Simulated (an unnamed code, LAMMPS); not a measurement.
# Amorphous ZrO2 (84 atoms), relaxed: mesh and functional compared

Which bonds does the relaxation leave, and how do the Kohn-Sham gap, forces and pressure change with k-mesh and functional?

Calculated with the unnamed code: Kohn-Sham DFT, PBE, PAW (set soft_2), plane waves; cutoff 420 eV, Γ point, fermi-dirac smearing of 0.025 eV.

**The cell**

Density at the start: 5.20 g/cm³. The cell holds 84 atoms: 28 Zr and 56 O. Its edges and angles: a = 10.328 Å, b = 10.328 Å, c = 10.328 Å, α = 90.0°, β = 90.0°, γ = 90.0°. 84 atoms (28 Zr, 56 O) placed at random at 5.2 g/cm³, melted at 5000 K for 10 ps at fixed volume with the Morse and Coulomb pair potential with partial charges (Pedone, Malavasi, Menziani, Cormack and Segre, J. Phys. Chem. B 110, 11780 (2006)). Quenched from 5000 K to 300 K at 50 K/ps and fixed volume, held 5 ps, then minimised at fixed cell.

Cell and atoms were relaxed with PBE. The walk converged after 13 steps by the program's count, with a largest force component of 0.0132 eV/Å; it began at an r.m.s. force component of 0.36 eV/Å. The edges went from 10.328, 10.328, 10.328 to 10.502, 10.176, 10.162 Å, and the volume from 13.116 to 12.926 Å³ an atom (-1.4 %).

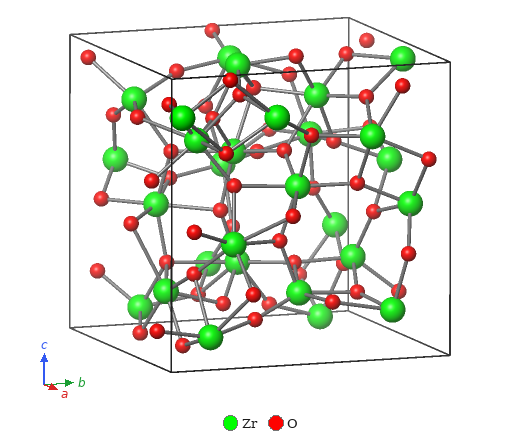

The relaxed cell. Bonds to atoms that aren't drawn are left out. Some periodic images of atoms are drawn too.

The input of the reference single point:

```yaml
crystal:
  lattice:
    - [10.50175, -0.09922, 0.02192]
    - [-0.09922, 10.17516, 0.01634]
    - [0.02192, 0.01634, 10.16233]
  atoms:
    - { symbol: Zr, position: [0.43936, 0.42649, 0.6439] }
    - { symbol: Zr, position: [0.70558, 0.1982, 0.7347] }
    - { symbol: Zr, position: [0.75794, 0.54097, 0.56629] }
    - { symbol: Zr, position: [0.25834, 0.80444, 0.03143] }
    [... 78 atom lines left out ...]
    - { symbol: O, position: [0.55755, 0.97781, 0.15277] }
    - { symbol: O, position: [0.16356, 0.5237, 0.33992] }
kpoints:
  mp_grid: { grid: [1, 1, 1] }
hamiltonian:
  xc: pbe
scf:
  occupations: { method: fermi_dirac, width: 0.025 }
output:
  forces: true
  stress: true
  populations: true
  dos:
    method: { smearing: { sigma: 0.08 } }
    de: 0.05
    projected: { site_lists: { O: [O], Zr: [Zr] } }
  eigenvalues: true
  write_density: true
  write_potential: true
  volumetric_format: npy
```

**Bonds after relaxation**

Bonds by pair of elements; cutoffs follow the first minimum of g(r), held within bounds set by covalent radii, and pairs that aren't listed don't count as bonded:

| pair A-B | cutoff (Å) | bonds | mean length (Å) | spread (Å) | shortest (Å) | B about A | A about B |
| --- | --- | --- | --- | --- | --- | --- | --- |
| O-Zr | 2.82 | 177 | 2.16 | 0.13 | 1.92 | 3.16 | 6.32 |

How many atoms have how many bonded neighbours:

| element | mean | 2 | 3 | 4 | 5 | 6 | 7 | 8 |
| --- | --- | --- | --- | --- | --- | --- | --- | --- |
| O | 3.16 | 2 | 43 | 11 | 0 | 0 | 0 | 0 |
| Zr | 6.32 | 0 | 0 | 0 | 2 | 16 | 9 | 1 |

**Levels of theory**

Single points at the relaxed geometry:

```
functional  k-mesh  Kohn-Sham gap (eV)  pressure (GPa)  r.m.s. force component (eV/Å)  SCF cycles     time
       PBE   1×1×1               3.408           -0.03                          0.004           9     25 s
       PBE   2×2×2               3.365            0.00                          0.023           9  3.9 min
     HSE06   1×1×1               4.939           -5.43                          0.101          20  7.2 min
    r2SCAN   1×1×1               3.866           -3.30                          0.035          10     53 s
    PBEsol   1×1×1               3.351           -5.73                          0.057          10     25 s
```

The gap is that between the highest filled and lowest empty Kohn-Sham level on the run's k-points. Cutoffs: 420 eV for PBE, HSE06 and PBEsol; 500 eV for r2SCAN. Times come from shared hosts and are rough.

**Findings**

By these cutoffs 77 % of O atoms have 3 and 57 % of Zr atoms have 6 neighbours. The Kohn-Sham gap is 3.41 eV with PBE on the 1×1×1 mesh and 3.37 eV on 2×2×2. On the 1×1×1 mesh HSE06 changes the gap by +1.53 eV against PBE. Carrying that shift over to the 2×2×2 mesh gives 3.37 + 1.53 = 4.90 eV, an estimate that takes the shift to be alike at all k-points. On the reference's mesh the gap changes with r2SCAN by +0.46 eV and PBEsol by -0.06 eV. Against the reference the pressure changes with HSE06 by -5.4 GPa, r2SCAN by -3.3 GPa and PBEsol by -5.7 GPa; a negative change means a smaller volume than PBE would take. The denser mesh moves the energy by -0.3 meV/atom and the pressure by +0.02 GPa.

Limits: All single points share the geometry relaxed with PBE. One sample; tail or defect levels can set the gap of a disordered cell. The quench rate of 50 K/ps is many orders above laboratory rates, so the cell is likely richer in defects and strain than a real sample. The network of bonds at the start is that of the classical potential that made the cell, and needn't be the one that DFT or experiment would give. In some runs the program notes that it cut back its work space to fit the memory limit, the exchange threshold is loose for the stress and the SCF threshold is loose for the stress.

Wall times in the study that this comes from, which may hold more runs than are used here (ZrO2, 84 atoms), on shared hosts:

| program | run | level | k-mesh | cutoff | hardware | wall time |
| --- | --- | --- | --- | --- | --- | --- |
| unnamed code | SCF | PBE | 1×1×1 | 420 eV | 4 threads of Arm Neoverse V1 | 14 s |
| unnamed code | cell relaxation | PBE | 1×1×1 | 420 eV | 4 threads of Arm Neoverse V1 | 3.6 min |
| unnamed code | SCF and DOS | PBE | 1×1×1 | 420 eV | 4 threads of Arm Neoverse V1 | 25 s |
| unnamed code | SCF and DOS | PBE | 2×2×2 | 420 eV | 4 threads of Arm Neoverse V1 | 3.9 min |
| unnamed code | SCF and DOS | HSE06 | 1×1×1 | 420 eV | 4 threads of Arm Neoverse V1 | 7.2 min |
| unnamed code | SCF and DOS | r2SCAN | 1×1×1 | 500 eV | 4 threads of Arm Neoverse V1 | 53 s |
| unnamed code | SCF and DOS | PBEsol | 1×1×1 | 420 eV | 4 threads of Arm Neoverse V1 | 25 s |

[Logs are printed without paths, hosts, clocks, repeated set-up lines and the standing remarks that a program may print on its own settings, such as how far it seeks lower states.]

[Hosts, paths, dates, database ids (printed as entryN), source tags and the programs' standing remarks are cut or masked in the printed files.]
